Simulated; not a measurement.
**Single-point calculation of BiSb**

BiSb (R3m, 2 atoms in the cell), computed with DFT, PBE, plane waves, PAW, spin-orbit coupling.

The structure derives from a Materials Project entry. Figures and captions count atoms from 1; the log counts them from 0 in places.

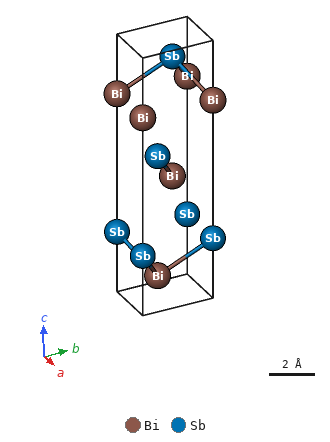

The structure as given in the input (ball-and-stick view of the cell 3 times as large as that of the calculation, set on its symmetry axes, seen slightly off an axis). Near neighbours in the crystal (not all of them lie inside the picture): Bi has 3 Sb at 3.01 Å; Sb has 3 Bi at 3.01 Å.

Results in brief

```csv
quantity,value
outcome,converged
space group (tolerance 0.01 Å),R3m (160)
electrons treated,30
free energy,−18925.2899 eV
Fermi energy,9.137 eV
net moment of the cell,0.00 μB
integrated absolute moment,0.00 μB
pressure,1.36 GPa
largest force (length of the vector),0.132 eV/Å
hardware,"4 threads of Intel Xeon (Granite Rapids), 32 GiB of memory available, shared host"
wall time,4.1 s (CPU time 15 s)
peak memory,0.82 GiB
```

Settings chosen away from the usual ones: kpoints.mp_grid.shift = [0.5, 0.5, 0.5], scf.occupations.method = "methfessel_paxton", scf.occupations.width = 0.005.

Input
```yaml
crystal:
  lattice:
    - [2.226295445402, 1.285352274699, 3.9751492261]
    - [-2.226295445402, 1.285352274699, 3.9751492261]
    - [0.0, -2.570704549397, 3.9751492261]
  atoms:
    - { symbol: Bi, position: [0.23196749, 0.23196749, 0.23196749] }
    - { symbol: Sb, position: [0.76803116, 0.76803116, 0.76803116] }
basis:
  ecutwfc: 420
  ecutrho_ratio: 4
kpoints:
  mp_grid: { grid: [8, 8, 8], shift: [0.5, 0.5, 0.5] }
hamiltonian:
  xc: pbe
scf:
  occupations: { method: methfessel_paxton, width: 0.005 }
output:
  forces: true
  stress: true
magnetization:
  noncollinear: true
  spin_orbit: true
```

Launched with:
```bash
dft run input.yaml --threads 4 --pin off --max-ram 9216MiB --backend cpu --events-out ev --progress --plain --runs-dir out
```

The program's output
```
Engine: dft, x86_64-unknown-linux-gnu
Pseudopotentials: kind: paw_fr
Pseudopotential: Bi, paw_fr, valence charge 15, recommended cutoff 420 eV (normal), Bi.paw#standard-fr
Pseudopotential: Sb, paw_fr, valence charge 15, recommended cutoff 420 eV (normal), Sb.paw#standard-fr
Functional definition: PBE
  parameter kappa = 0.804
  parameter beta = 0.06672455060314922
  exchange = pbe_x(kappa = kappa, mu = beta*pi^2/3)
  correlation = pbe_c(beta = beta)
non-collinear run that drives no moment, with spin-orbit: no starting moment large enough to seed its density (crystal.atoms[].spin), no starting occupations that ask for one, no magnetisation constraint and no magnetic field, so the semilocal B_xc is pinned to zero
Crystal: 2 atoms, lattice volume = 68.251 Å³
Basis set: ecut = 420 eV, 1321 PW (Γ), exchange–correlation on 64×64×64 points (8 copies of the dense FFT grid, shifted against one another)
Bands: 38, of which v1, the nominal top of the filled ones, is band 30 counted from 1 (29 counted from 0)
Symmetry: 6 space group operations + 6 with time reversal
Magnetic group: BNS 160.66 (UNI 1296), of the structure as read, at distance tolerance 4.1e-5 Å
k-points: 60 of 512 (time reversal used)
Projection manifold: j_resolved (fully-relativistic pseudo-atomic orbitals)
Non-local potential: Bi, projectors of the file, l = 0: 2, l = 1: 4, l = 2: 4, l = 3: 4
Non-local potential: Sb, projectors of the file, l = 0: 2, l = 1: 4, l = 2: 4, l = 3: 4
PAW form: soft (Blöchl's): semilocal exchange-correlation on the pseudo side does not see the compensation charge
PAW one-centre angular grid: Bi, 590 points (default); XC on 96 Gauss nodes
PAW one-centre angular grid: Sb, 590 points (default); XC on 96 Gauss nodes
Initial density: superposition of atomic densities (chi_scale 0.1, normalization cell, long waves kept (reshape's long-wave potential 0.00 eV rms))
Initial wavefunctions: pseudopotential atomic-orbital guess
Functional: x = pbe(κ = 0.804, μ = 0.2195149727645171), c = pbe(β = 0.06672455060314922)
SCF iter   1: F=—  HF=-18925.288820 eV  |F-HF|=—  |Δ(HF+E_count)|=         —  Δρ=1.25e-2  dr2=9.43e-2  dr2_m=0.00e0 (ungated)  ethr=3.10e-3  |M|=0.00e0 ∫|m|=0.00e0 μB  |m|>n=0.0e0 m-floor=0.0e0 τ_xc=0.0e0  β_m=0.30  ⟨swp⟩=9.6  Hψ=12408  notcnv=0
preconditioner: auto → none  [insulator: Δε(μ)=0.192 eV  Ē_g=8.642 eV  σ=0.005 eV  W_gap=1.00  n_scr=14 (ndim 8)  ℏωp=14.2 eV  f_vac=0.000  D(μ)=-0.00/eV (n_scr^D=0)  ε∞_Penn≈3.7]
SCF iter   2: F=—  HF=-18925.287370 eV  |F-HF|=—  |Δ(HF+E_count)|=   1.45e-3  S|Δr|=    0.00e0  Δρ=8.54e-3  dr2=4.08e-2  dr2_m=0.00e0 (ungated)  ethr=3.14e-4  |M|=0.00e0 ∫|m|=0.00e0 μB  |m|>n=0.0e0 m-floor=0.0e0 τ_xc=0.0e0  β_m=0.57  ⟨swp⟩=2.0  Hψ=3033  notcnv=0  defer=137
SCF iter   3: F=—  HF=-18925.291143 eV  |F-HF|=—  |Δ(HF+E_count)|=   3.77e-3  S|Δr|=    0.00e0  Δρ=2.09e-3  dr2=5.16e-3  dr2_m=0.00e0 (ungated)  ethr=1.36e-4  |M|=0.00e0 ∫|m|=0.00e0 μB  |m|>n=0.0e0 m-floor=0.0e0 τ_xc=0.0e0  β_m=0.49  ⟨swp⟩=3.0  Hψ=4252  notcnv=0  defer=154
SCF iter   4: F=—  HF=-18925.289969 eV  |F-HF|=—  |Δ(HF+E_count)|=   1.17e-3  S|Δr|=    0.00e0  Δρ=7.14e-4  dr2=1.68e-4  dr2_m=0.00e0 (ungated)  ethr=1.72e-5  |M|=0.00e0 ∫|m|=0.00e0 μB  |m|>n=0.0e0 m-floor=0.0e0 τ_xc=0.0e0  β_m=0.69  ⟨swp⟩=3.0  Hψ=3203  notcnv=0  defer=154
SCF iter   5: F=—  HF=-18925.289986 eV  |F-HF|=—  |Δ(HF+E_count)|=   1.73e-5  S|Δr|=    0.00e0  Δρ=2.52e-4  dr2=4.25e-5  dr2_m=0.00e0 (ungated)  ethr=5.58e-7  |M|=0.00e0 ∫|m|=0.00e0 μB  |m|>n=0.0e0 m-floor=0.0e0 τ_xc=0.0e0  β_m=0.59  ⟨swp⟩=2.0  Hψ=4252  notcnv=0  defer=154
SCF iter   6: F=—  HF=-18925.289914 eV  |F-HF|=—  |Δ(HF+E_count)|=   7.19e-5  S|Δr|=    0.00e0  Δρ=4.75e-5  dr2=1.40e-6  dr2_m=0.00e0 (ungated)  ethr=1.42e-7  |M|=0.00e0 ∫|m|=0.00e0 μB  |m|>n=0.0e0 m-floor=0.0e0 τ_xc=0.0e0  β_m=0.73  ⟨swp⟩=3.0  Hψ=3945  notcnv=0  defer=154
SCF iter   7: F=—  HF=-18925.289914 eV  |F-HF|=—  |Δ(HF+E_count)|=   1.85e-7  S|Δr|=    0.00e0  Δρ=1.45e-5  dr2=1.72e-7  dr2_m=0.00e0 (ungated)  ethr=4.65e-9  |M|=0.00e0 ∫|m|=0.00e0 μB  |m|>n=0.0e0 m-floor=0.0e0 τ_xc=0.0e0  β_m=0.66  ⟨swp⟩=2.0  Hψ=3926  notcnv=0  defer=154
SCF iter   8: F=-18925.289914 eV  HF=-18925.289914 eV  |F-HF|=5.71e-10  |Δ(HF+E_count)|=   4.22e-8  S|Δr|=    0.00e0  Δρ=3.01e-6  dr2=5.55e-9  dr2_m=0.00e0 (ungated)  ethr=3.33e-10  |M|=0.00e0 ∫|m|=0.00e0 μB  |m|>n=0.0e0 m-floor=0.0e0 τ_xc=0.0e0  ⟨swp⟩=4.8  Hψ=6888  notcnv=0
SCF 1 converged in 8 iterations: F = -18925.289914 eV  dr2 = 5.55e-9
  greatest PAW one-centre occupation: 0.995 electrons in one spin orbital (limit 2), on the Sb atom at site 1 (counted from 0), in its partial waves of l = 2
```

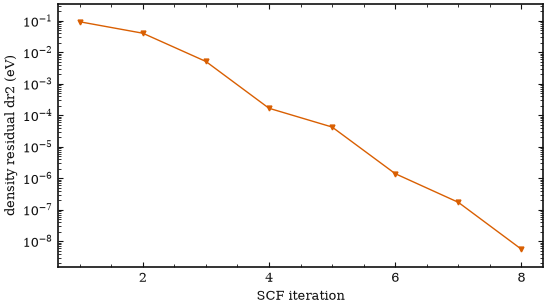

Convergence of the self-consistent field: density residual dr2 against the SCF iteration. The residual falls at every step.

```
SCF converged after 8 iterations
Stability not checked: this state was not tested for a lower state beside it, because cold or Methfessel-Paxton smearing, or corrected tetrahedra, fill the levels in a way that the test cannot read (fill_not_monotonic; see scf.lower_state_search)
Magnetization: |M| = 0.0000 μB,  M = (+0.0000, +0.0000, +0.0000) μB
Absolute magnetization: 0.0000 μB (∫|m|)
  site 0: m = (+0.0000, +0.0000, +0.0000) μB, |m| = 0.0000 μB  (R = 1.24 Å)
  site 1: m = (+0.0000, +0.0000, +0.0000) μB, |m| = 0.0000 μB  (R = 1.24 Å)
Free energy (F): -18925.289914 eV
Harris-Foulkes:  -18925.289914 eV  (|F-HF|=5.71e-10)
Internal energy: -18925.289914 eV  (E = F + TS)
E sigma→0 (E₀):  -18925.289914 eV
Fermi energy:    9.137306 eV
Step filling:    the computed levels leave a gap of 0.1692 eV = 33.8 smearing widths at the electron count; against every level under it full and every level over it empty, smearing changes F+E_penalty+E_count by +6.84e-127 meV and its σ→0 estimate by -9.74e-125 meV
--- Per-component energies (eV) ---
  E_band       = -292.222968
  E_kinetic    = 510.443946
  E_local      = -3239.285536  (includes V_loc(G=0)·N_el)
  E_nonlocal   = 923.187664
  E_hartree    = 1267.826201
  E_xc         = -290.084159
  E_vxc        = -240.568113  (∫ρ·V_xc dr)
  E_paw        = -15283.717513  (= ΣΔE_a)
  E_vpaw       = -781.650885  (= ΣTr[D̂ρ^β])
  E_aug_tail   = -0.000372  (compensation charges beyond the density's cutoff)
  E_ewald      = -2813.660145
  E_smearing   = 0.000000  (= −TS)
  E_closure    = -0.000000  (closes the sum)
  Σ components = -18925.289914   (vs F -18925.289914, Δ=0.00e0)
--- Forces (eV/Å), atoms counted from 1 ---
  atom   1  Bi     0.00000000     0.00000000     0.13195263
  atom   2  Sb    -0.00000000    -0.00000000    -0.13194618
  max |Σ_I F_I| component: 6.45e-6 eV/Å
--- Stress (GPa, compression-positive) ---
        1.556555      -0.000000      -0.000000
       -0.000000       1.556555      -0.000000
       -0.000000      -0.000000       0.976985
  P = ⅓ Tr σ = 1.3634 GPa (13.634 kbar)
```

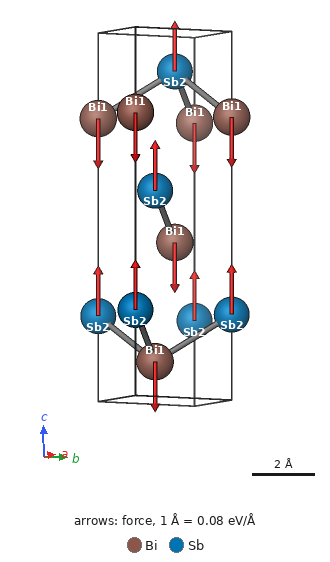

Forces on the atoms as red arrows (ball-and-stick view of the cell 3 times as large as that of the calculation, set on its symmetry axes, seen at an oblique angle; atoms are numbered from 1 in the order of the input). The largest act on Bi1 (0.13 eV/Å); Sb2 (0.13 eV/Å). The geometry is not a stationary point of this energy.
